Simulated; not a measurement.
# Formation energy of V_O in MgO

An O vacancy (V_O) in MgO (Fm3̄m), in a supercell of 54 atoms. The energies are r²SCAN results of an electronic-structure code. Formation energies are given under O-rich conditions. The solid line is the lowest formation energy, dotted lines continue each charge state, and the slope is the charge.

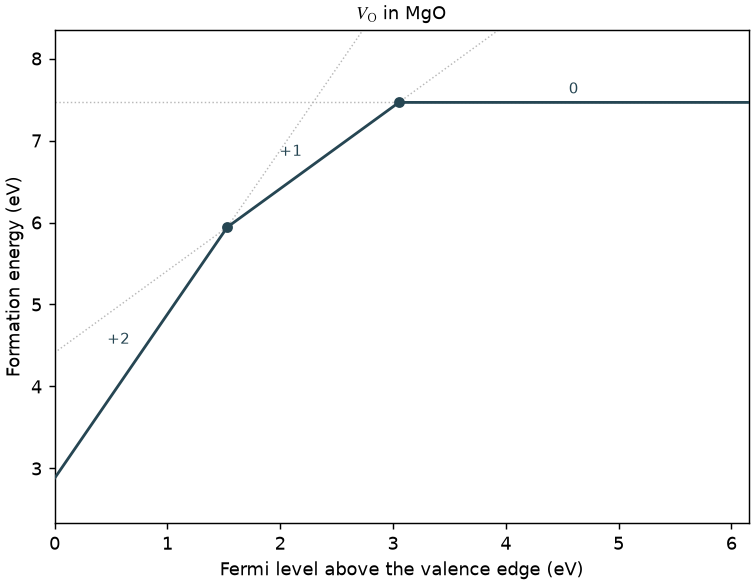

As the Fermi level rises through the gap, the lowest state goes +2 → +1 → 0. The transition levels are ε(+2/+1) = 1.53 eV and ε(+1/0) = 3.05 eV, counted from the valence edge.

Charge states from +2 to −1 were run. In charge state −1 carriers would sit in a band of the host, so it is left out. Charged states carry corrections for the periodic images and the potential's zero, of up to 0.71 eV. The gap is 6.15 eV in r²SCAN, as a rule still less than the measured one. Each limit is set by that element alone; where another compound of these elements is stable, the true range is narrower.

Unless a measurement is named, the values are calculated.

Measured cost of this study's runs, whether or not they are used above, all on 4 threads of Intel Xeon Platinum 8488C (Sapphire Rapids), shared host:

| run | level | formula | atoms | charge | k-mesh | cutoff | runs | wall time |
| --- | --- | --- | --- | --- | --- | --- | --- | --- |
| SCF | r2SCAN | MgO | 2 | 0 | 11×11×11 | 500 eV | 1 | 1.5 s |
| SCF | r2SCAN | MgO | 54 | 0 | 1×1×1 | 500 eV | 1 | 3.9 s |
| relaxation of atoms | r2SCAN, spin-polarised | Mg27O26 | 53 | -1 | 1×1×1 | 500 eV | 1 | 74 s |
| relaxation of atoms | r2SCAN | Mg27O26 | 53 | 0 | 1×1×1 | 500 eV | 1 | 25 s |
| relaxation of atoms | r2SCAN, spin-polarised | Mg27O26 | 53 | +1 | 1×1×1 | 500 eV | 1 | 69 s |
| relaxation of atoms | r2SCAN | Mg27O26 | 53 | +2 | 1×1×1 | 500 eV | 1 | 32 s |
| SCF and bands | r2SCAN | MgO | 2 | 0 | 3×3×3 | 500 eV | 1 | 0.7 s |
| SCF and fields at the nuclei, from a saved state | r2SCAN, spin-polarised | Mg27O26 | 53 | -1 | 2×2×2 | 500 eV | 1 | 75 s |
| SCF, from a saved state | r2SCAN | Mg27O26 | 53 | 0 | 2×2×2 | 500 eV | 4 | 27 to 28 s each |
| SCF and fields at the nuclei, from a saved state | r2SCAN, spin-polarised | Mg27O26 | 53 | +1 | 2×2×2 | 500 eV | 1 | 70 s |
| SCF, from a saved state | r2SCAN | Mg27O26 | 53 | +2 | 2×2×2 | 500 eV | 1 | 28 s |
| SCF and bands | r2SCAN | MgO | 2 | 0 | 6×6×6 | 500 eV | 1 | 0.78 s |
| place-levels (post-processing) | r2SCAN | Mg27O26 | 53 | 0 | – | – | 1 | 0.4 s |

Each time is that of one step. Some steps read the files of earlier runs, which need not all be listed here.
